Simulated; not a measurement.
**Single-point calculation, with input and output: NH4 (charge +1)**

System: NH4, charge +1.
Method: RKS PBE-D4/def2-TZVPPD.

The input adds 3 ghost centres (basis functions without nuclei or electrons, not drawn) at the places of a partner molecule, so the energy is that in the basis of the pair. The geometry: rigid move from PBE0-D4/def2-TZVP.

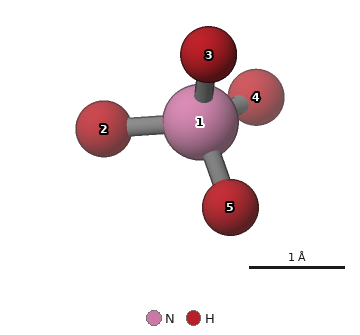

**Figure 1.** The structure (ball-and-stick view, seen at a tilt; atoms are numbered from 1 in the order of the input).

Input file
```yaml
crystal:
  periodic: [false, false, false]
  atoms:
    - {symbol: N, position_ang: [0.218293, 0.303531, -1.240341]}
    - {symbol: H, position_ang: [0.143211, -0.001469, -0.222217]}
    - {symbol: H, position_ang: [0.589312, -0.465140, -1.800701]}
    - {symbol: H, position_ang: [0.847115, 1.104378, -1.314568]}
    - {symbol: H, position_ang: [-0.702105, 0.565150, -1.595671]}
basis:
  gaussian:
    orbitals: "def2-TZVPPD.json"
    ghost_atoms:
      - {symbol: S, position_ang: [-0.020561, -0.957119, 2.843366]}
      - {symbol: H, position_ang: [-0.365242, 0.169524, 3.491241]}
      - {symbol: H, position_ang: [-1.259036, -1.473148, 2.931352]}
total_charge: 1
hamiltonian: {xc: pbe, dispersion: d4}
```

Machine: 2 threads of AMD EPYC, 163 GiB of memory available, shared host.

Command:
```bash
dft run in.yaml --threads 2 --pin off --events-out ev --progress --plain --max-ram 5222MiB
```

The program's output
```
Functional definition: PBE
  name "PBE"
  cite "Perdew, Burke & Ernzerhof, Phys. Rev. Lett. 77, 3865 (1996) doi:10.1103/PhysRevLett.77.3865"
  parent pbe
  parameter kappa = 0.804
  parameter beta = 0.06672455060314922
  exchange = pbe_x(kappa = kappa, mu = beta*pi^2/3)
  correlation = pbe_c(beta = beta)
834 factors; their error is unknown
mean field evaluation 1: about -1529.1832 eV, gradient 1.0e2 eV
mean field evaluation 2: about -1509.5584 eV, gradient 1.2e2 eV
mean field evaluation 4: about -1546.9158 eV, gradient 1.1e0 eV
mean field evaluation 8: about -1546.9086 eV, gradient 3.2e-1 eV
mean field -1546.90865669 eV, -56.8478446009 hartree, gradient 5.2e-5 eV, S^2 0.000000; 0 other end points of the search recorded, 0 dependent functions left out
reference -1546.90867805 eV, -56.8478453859 hartree; 5, 5 occupied and 185, 185 virtual orbitals, 834 factors
Total energy: -1546.91936177 eV, -56.8482380055 hartree
```

Results in brief

```tsv
quantity	value
outcome	converged
total energy	−1546.9194 eV
mean-field energy	−1546.9087 eV
dispersion energy	−0.0107 eV
SCF solution under orbital rotations	stable
wall time	0.6 s (CPU time 1.1 s)
peak memory	0.39 GiB
```
